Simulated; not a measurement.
# Ca4Yb3EuS8: the cost of one run

Method: DFT PBEsol+U (U_eff = 6 eV on Eu 4f, 6 eV on Yb 4f), scalar-relativistic, plane waves, PAW.

**1. Starting point**

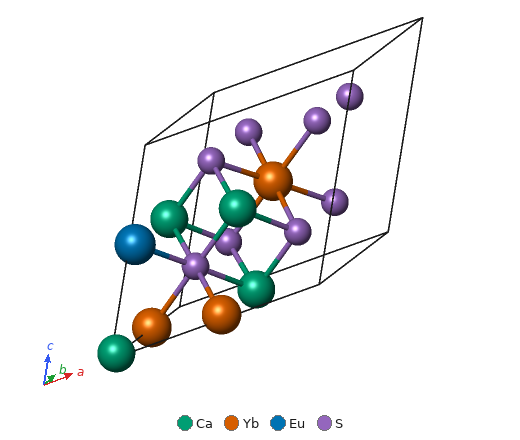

The starting structure, seen slightly off an axis (calcium teal, ytterbium orange, europium blue, sulfur purple). Each atom of the cell is drawn once.

As a file:

```xyz
16
Lattice="-3.9971 2.3077 -6.5195 3.9971 2.3077 -6.5195 0.0000 -4.6154 -6.5195" Properties=species:S:1:pos:R:3 pbc="T T T"
Ca   -1.9714   -1.1471   -6.5003
Ca    1.9915   -1.1396   -6.5411
Ca    0.0097    2.3439   -6.5318
Ca    0.0099    0.0086    0.0338
Yb    2.0227    1.2074   -3.2606
Yb   -2.0204    1.1439   -3.2706
Eu   -0.0042   -2.3036   -3.3156
Yb    0.0227    0.0045   -9.8144
S    -2.0004   -1.1749  -11.4823
S     1.9748   -1.1483  -11.4987
S     0.0089    2.3158  -11.4867
S     0.0115   -0.0001   -4.9406
S     2.0003    1.1520   -8.0818
S    -1.9924    1.1724   -8.0504
S     0.0084   -2.3068   -8.0987
S    -0.0012   -0.0227  -14.6185
```

The host was relaxed before at PBEsol+U (U_eff = 6 eV on Eu 4f): a = 4.072 Å, b = 4.072 Å, c = 19.926 Å, α = 90.00°, β = 90.00°, γ = 120.00° (conventional cell), 23.849 Å³/atom.

The picture shows the first random cell. Earlier runs gave the end members, each relaxed in this structure and run in this supercell:

```
all sites taken by  free energy (eV)  volume (Å³/atom)  gap on the mesh (eV)
                Eu        -48945.883            23.849                  0.95
                Yb        -68993.976            22.129                  1.09
```

**2. 1 Eu, 3 Yb, cell and atoms relaxed**

File input.yaml:

```yaml
crystal:
  lattice:
    - [-3.9970768576, 2.3077133981, -6.5195309432]
    - [3.9970768576, 2.3077133981, -6.5195309432]
    - [0.0, -4.615426801, -6.5195309415]
  atoms:
    - { symbol: Ca, position: [0.4961081697, 0.00289341, 0.4980451382] }
    - { symbol: Ca, position: [0.0030090273, 0.5012519621, 0.499048916] }
    - { symbol: Ca, position: [0.5020242122, 0.5044493047, -0.0045967876] }
    - { symbol: Ca, position: [-0.0023503589, 0.0001352828, -0.0029690518] }
    - { symbol: Yb, position: [0.0008872117, 0.5069310581, -0.0076970305] }
    - { symbol: Yb, position: [0.5025683586, -0.0028984241, 0.0019988549] }
    - { symbol: Eu, position: [0.0036718378, 0.0026311046, 0.502257334], spin: -7.0 }
    - { symbol: Yb, position: [0.4992768325, 0.5049554469, 0.5011513585] }
    - { symbol: S, position: [0.7524610586, 0.2519833669, 0.7567747558] }
    - { symbol: S, position: [0.2579514643, 0.752002515, 0.7537822735] }
    - { symbol: S, position: [0.7534314155, 0.7556595462, 0.2527976133] }
    - { symbol: S, position: [0.251156582, 0.2540286323, 0.2526230167] }
    - { symbol: S, position: [0.2461856434, 0.7466257895, 0.2468171439] }
    - { symbol: S, position: [0.7455063733, 0.247049483, 0.2422616084] }
    - { symbol: S, position: [0.2464214699, 0.2485250837, 0.747277487] }
    - { symbol: S, position: [0.7459336079, 0.7456398503, 0.7506942356] }
basis:
  ecutwfc: 420
kpoints:
  mp_grid: { grid: [3, 3, 3] }
hamiltonian:
  xc: pbesol
  hubbard:
    sites:
      - { species: Eu, l: f, u_eff: 6.0 }
      - { species: Yb, l: f, u_eff: 6.0 }
scf:
  occupations: { method: gaussian, width: 0.02 }
  lower_state_search: "off"
output:
  forces: true
  stress: true
  eigenvalues: true
  populations: true
  hubbard: { sites: [{ species: Eu, l: f }, { species: Yb, l: f }] }
  write_density: true
  write_potential: true
  elf: true
  volumetric_format: npy
magnetization:
  spin_polarized: true
relax:
  adjacent_minimum: "off"
  f_tol: 0.03
  max_steps: 45
  cell: { stress_tol: 0.2 }
```

Run with:

```bash
$ dft run input.yaml --threads 8 --pin off --max-ram 14336MiB --backend cpu --events-out ev --progress --plain --runs-dir out
```

Q: Estimate wall time and peak memory on 8 threads of Intel Xeon 6975P-C (Granite Rapids), shared host.

About 92 s, with a peak of 2.5 GiB.
